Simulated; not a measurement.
# Neighbours in MgS, shell by shell

MgS (space group F4̄3m, No. 216), with a = 5.664 Å. Cell and atoms were relaxed with r²SCAN.

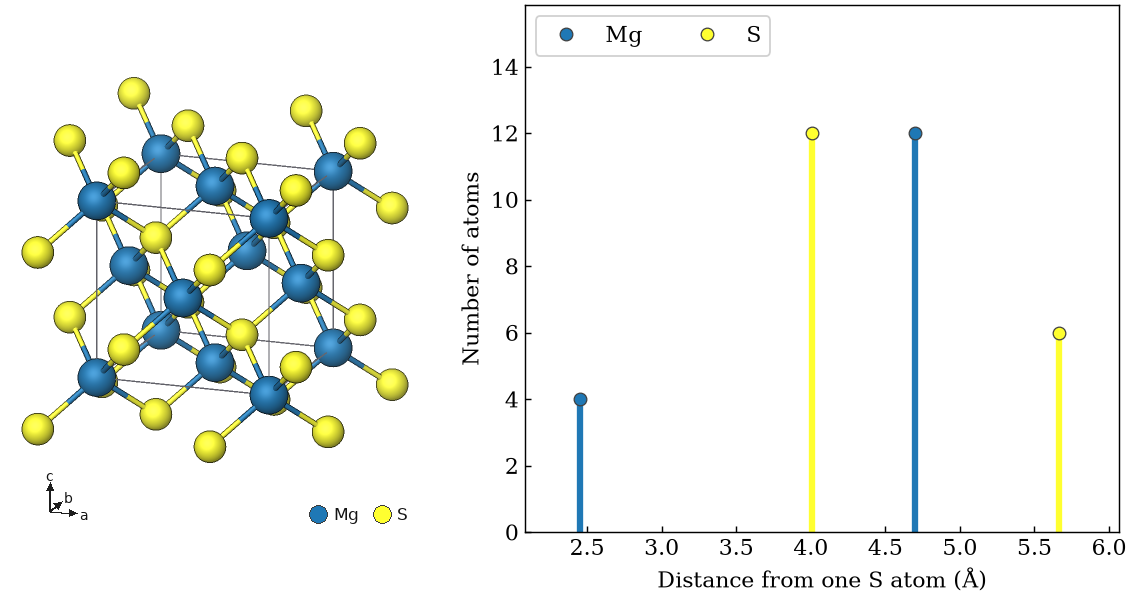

Counting outward from one S, the atoms come in shells: 4 Mg at 2.45 Å, 12 S at 4.01 Å, 12 Mg at 4.70 Å and 6 S at 5.66 Å. These are the distances at which a pair distribution function of the crystal peaks. The nearest other S atoms lie 4.01 Å away, 1.63 times as far as the first shell.

| distance (Å) | element | atoms |
| --- | --- | --- |
| 2.453 | Mg | 4 |
| 4.005 | S | 12 |
| 4.696 | Mg | 12 |
| 5.664 | S | 6 |

MgS normally takes another structure (Fm3̄m).

Cost of the run (cell relaxation, r2SCAN, MgS, 2 atoms, k-mesh 6×6×6, cutoff 500 eV): 1.9 s of wall time on 4 threads of Arm Neoverse V2, shared host.
